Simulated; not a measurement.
**GaH7SSi2: reading failed and doubtful runs**

Aim: try 3 inputs for GaH7SSi2 as typed, read how each ends, and find what has to change.

Method: the settings change from run to run; program: unnamed code, Gaussian basis.

### 1 The geometry

The structure was relaxed beforehand with PBE0-D4 in a triple-zeta def2 set.

SMILES `[SiH3][SiH2][S][GaH2]`, 11 atoms, charge 0, spin multiplicity 1.

Atoms are counted from 1 here; the program's logs count them from 0.

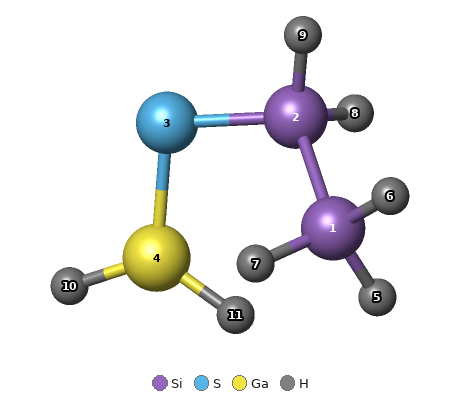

The geometry (silicon purple, sulfur blue, gallium yellow, hydrogen grey); atoms are numbered from 1 in the order of the file.

Geometry (Å):

```tsv
atom	x (Å)	y (Å)	z (Å)
Si1	-1.3921	0.9719	0.0414
Si2	-0.0712	-0.4435	1.3729
S3	1.9875	-0.5038	0.7721
Ga4	1.7803	-0.6777	-1.4116
H5	-2.1202	0.2174	-1.0114
H6	-2.3918	1.6672	0.8982
H7	-0.5276	1.9935	-0.6104
H8	-0.6497	-1.8153	1.3882
H9	-0.0638	0.0596	2.7727
H10	3.1148	-0.7858	-2.2082
H11	0.3339	-0.6835	-2.0040
```

### 2 Attempt 1

Input file in.yaml:

```yaml
crystal:
  periodic: [true, true, true]
  atoms:
    - {symbol: Si, position_ang: [-1.392124, 0.971898, 0.041430]}
    - {symbol: Si, position_ang: [-0.071225, -0.443481, 1.372905]}
    - {symbol: S, position_ang: [1.987484, -0.503831, 0.772142]}
    - {symbol: Ga, position_ang: [1.780333, -0.677682, -1.411617]}
    - {symbol: H, position_ang: [-2.120231, 0.217411, -1.011426]}
    - {symbol: H, position_ang: [-2.391773, 1.667247, 0.898169]}
    - {symbol: H, position_ang: [-0.527591, 1.993499, -0.610381]}
    - {symbol: H, position_ang: [-0.649719, -1.815326, 1.388250]}
    - {symbol: H, position_ang: [-0.063827, 0.059614, 2.772704]}
    - {symbol: H, position_ang: [3.114814, -0.785796, -2.208167]}
    - {symbol: H, position_ang: [0.333868, -0.683543, -2.004010]}
basis:
  gaussian: {orbitals: def2-TZVP}
magnetization: {spin_polarized: true, initial_magnetization: 0}
hamiltonian: {xc: {name: revPBE0}}
output: {forces: true}
```

Launch:

```console
> dft run in.yaml --threads 4 --pin off --events-out ev --progress --plain --max-ram 10444MiB
```

Output:

```text
Error: YAML parse error: error: line 2 column 3: crystal: missing field `lattice` (a structure is typed as `lattice` and `atoms`, a molecule's as `atoms` in Å alone, or read from a run's directory, `checkpoint`)
 --> <input>:2:3
  |
1 | crystal:
2 |   periodic: [true, true, true]
  |   ^ crystal: missing field `lattice` (a structure is typed as `lattice` and `atoms`, a molecule's as `atoms` in Å alone, or read from a run's directory, `checkpoint`)
3 |   atoms:
4 |     - {symbol: Si, position_ang: [-1.392124, 0.971898, 0.041430]}
  |
```

Run time: 0.05 s. Hardware: 4 threads of AMD EPYC 9R45, shared host.

What is wrong: The program refused the input. The molecule is marked periodic without a cell. Cure: set periodic to false, or give a lattice.

### 3 Attempt 2

Input file in.yaml:

```yaml
crystal:
  periodic: [false, false, false]
  atoms:
    - {symbol: Si, position_ang: [-1.392124, 0.971898, 0.041430]}
    - {symbol: Si, position_ang: [-0.071225, -0.443481, 1.372905]}
    - {symbol: S, position_ang: [1.987484, -0.503831, 0.772142]}
    - {symbol: Ga, position_ang: [1.780333, -0.677682, -1.411617]}
    - {symbol: H, position_ang: [-2.120231, 0.217411, -1.011426]}
    - {symbol: H, position_ang: [-2.391773, 1.667247, 0.898169]}
    - {symbol: H, position_ang: [-0.527591, 1.993499, -0.610381]}
    - {symbol: H, position_ang: [-0.649719, -1.815326, 1.388250]}
    - {symbol: H, position_ang: [-0.063827, 0.059614, 2.772704]}
    - {symbol: H, position_ang: [3.114814, -0.785796, -2.208167]}
    - {symbol: H, position_ang: [0.333868, -0.683543, -2.004010]}
basis:
  gaussian: {orbitals: aug-pcseg-2}
hamiltonian: {xc: {name: HF}}
correlation: {method: mp2, frozen_orbitals: {Si: 9}}
output: {forces: true}
```

The command is unchanged.

Output:

```text
Functional definition: HF
  name "HF"
  cite "Fock, Z. Phys. 61, 126 (1930) doi:10.1007/BF01340294"
  parent pbe
  exchange = exact_x
  correlation = 0
Error: "frozen_orbitals" has no count for S
```

Wall time 0.05 s (4 threads of AMD EPYC 9R45, shared host).

What is wrong: The program refused the input. Frozen orbitals are typed for one element alone, and the program wants a count for each. Cure: leave frozen_orbitals out, or give every element a count that its core really has.

### 4 Attempt 3

Input file in.yaml:

```yaml
crystal:
  periodic: [false, false, false]
  atoms:
    - {symbol: Si, position_ang: [-1.331250, 1.021677, 0.145119]}
    - {symbol: Si, position_ang: [-0.148596, -0.592471, 1.360841]}
    - {symbol: S, position_ang: [1.933500, -0.582985, 0.918070]}
    - {symbol: Ga, position_ang: [1.871143, -0.602486, -1.510066]}
    - {symbol: H, position_ang: [-2.126634, 0.363879, -0.914456]}
    - {symbol: H, position_ang: [-2.268711, 1.750748, 0.836234]}
    - {symbol: H, position_ang: [-0.434991, 1.966393, -0.464614]}
    - {symbol: H, position_ang: [-0.661110, -1.731028, 1.378155]}
    - {symbol: H, position_ang: [-0.027012, 0.036863, 2.520019]}
    - {symbol: H, position_ang: [3.167414, -0.835113, -2.170847]}
    - {symbol: H, position_ang: [0.396859, -0.663221, -2.051711]}
basis:
  gaussian: {orbitals: def2-TZVP, fitting: {mean_field: cc-pVTZ-jkfit}}
hamiltonian: {xc: {name: RPBE}, dispersion: d4}
accuracy: high
relax: {f_tol: 0.0001, max_steps: 1}
output: {forces: true}
```

The command is unchanged.

Output:

```text
Functional definition: RPBE
  name "RPBE"
  cite "Hammer, Hansen & Nørskov, Phys. Rev. B 59, 7413 (1999) doi:10.1103/PhysRevB.59.7413"
  cite "Perdew, Burke & Ernzerhof, Phys. Rev. Lett. 77, 3865 (1996) doi:10.1103/PhysRevLett.77.3865"
  parameter kappa = 0.804
  parameter beta = 0.06672455060314922
  exchange = rpbe_x(kappa = kappa, mu = beta*pi^2/3)
  correlation = pbe_c(beta = beta)
780 factors; integrals over basis functions are off by at most 3.1e-1 eV
mean field evaluation 1: about -79074.1977 eV, gradient 4.4e1 eV
mean field evaluation 2: about -79061.7652 eV, gradient 8.6e1 eV
mean field evaluation 4: about -79078.1065 eV, gradient 7.5e0 eV
mean field evaluation 8: about -79078.2570 eV, gradient 2.0e-1 eV
mean field evaluation 16: about -79078.2571 eV, gradient 1.7e-5 eV
mean field -79078.25714085 eV, -2906.0723487583 hartree, gradient 9.0e-8 eV, S^2 0.000000; 0 other end points of the search recorded, 0 dependent functions left out
the calculation of the forces begins
reference -79078.25714548 eV, -2906.0723489287 hartree; 41, 41 occupied and 160, 160 virtual orbitals, 780 factors
relax step   1: F+E_penalty+E_count = -79079.24984862 eV  Δ(F+E_penalty+E_count) = +0.000e0 eV  max|allowed force component| = 6.727e0 eV/Å  Δτ_max = 0.0000 Å  (32 SCF iters, accepted)
Error: geometry relaxation did not converge after 1 steps: max|allowed force component| = 6.73e0 eV/Å (threshold 1.0e-4). Raise `relax.max_steps` over both its present limit and 1, loosen `relax.f_tol`, or start from a geometry closer to equilibrium. Where this run's directory can be resumed (`checkpoint.write`), a resume goes on for up to `relax.max_steps` more
```

Wall time 1.7 s (4 threads of AMD EPYC 9R45, shared host).

**Diagnosis.** The run did not converge. The relaxation is allowed too few steps for its threshold. The start was also shaken off the relaxed geometry, so there is far to go. To mend it, raise relax.max_steps.

### 5 How the tries ended

```tsv
attempt	level	ended	cause	time
1	revPBE0/def2-TZVP	refused	the molecule is marked periodic without a cell	0.05 s
2	MP2/aug-pcseg-2	refused	frozen orbitals are typed for one element alone, and the program wants a count for each	0.05 s
3	RPBE/def2-TZVP	not converged	the relaxation is allowed too few steps for its threshold	1.7 s
```

In words: 2 refused, 1 not converged. A refusal costs next to no computing time.
